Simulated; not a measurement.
System: YbSn7O16 (defect cell), 24 atoms in the cell, cell charge −1 e.

```
Yb Sn O
1.0
    -4.82719    4.82719    0.00000
    -4.82719   -4.82719    0.00000
     4.82719    0.00000    6.47630
Yb Sn O
1 7 16
Direct
  0.62500 0.12500 0.25000
  0.87643 0.37643 0.75287
  0.12500 0.62500 0.25000
  0.37357 0.87357 0.74713
  0.49796 0.49796 0.99591
  0.75204 0.75204 0.50409
  0.00051 0.00051 0.00102
  0.24949 0.24949 0.49898
  0.93895 0.12402 0.25000
  0.17808 0.37352 0.74589
  0.43263 0.62583 0.25000
  0.68219 0.87763 0.75411
  0.31105 0.12598 0.25000
  0.56781 0.37237 0.74589
  0.81737 0.62417 0.25000
  0.07192 0.87648 0.75411
  0.49093 0.19289 0.98413
  0.75681 0.45876 0.51587
  0.00110 0.69406 0.00208
  0.24902 0.94199 0.49792
  0.49319 0.79124 0.98413
  0.75907 0.05711 0.51587
  0.00098 0.30801 0.00208
  0.24890 0.55594 0.49792
```

Computed with an electronic-structure code: DFT PBE+U, scalar-relativistic, plane waves, PAW, Ueff = 6 eV on Yb f, spin-polarised, one k point, Γ, 420 eV cutoff.

How will the Yb f shell be filled?

Counting eigenvalues over 0.6 as filled, Yb has 13 filled f states (f¹³), 7 up and 6 down; the eigenvalues sum to 13.0. The small eigenvalues come from mixing with neighbours' orbitals.

The run may have settled in a state above the lowest, so this need not be the ground state. The atoms aren't at rest in this cell (largest force 0.4 eV/Å), so the relaxed material can differ. The k mesh is coarse for this system. The cell carries a charge of -1 e on a uniform background. Spin-orbit coupling is left out, which matters for Yb.

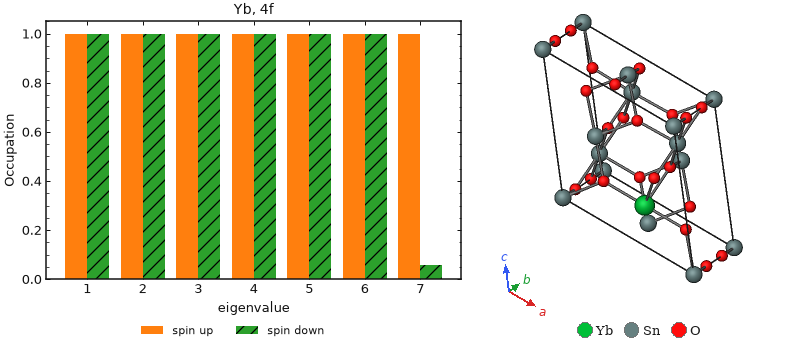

Eigenvalues of the local occupation matrix of the f shell (Löwdin-orthogonalised atomic projectors). The structure is drawn too.

Cost: the PBE+U single point behind this (24 atoms in its input) took 37 s (wall time) on 8 threads of Arm Neoverse V1, with a peak memory of 0.72 GiB. The command was `dft run input.yaml --threads 8 --pin off --max-ram 16384MiB --backend cpu --events-out ev --progress --plain --runs-dir out`. The host was shared with other jobs. The program was a development build.
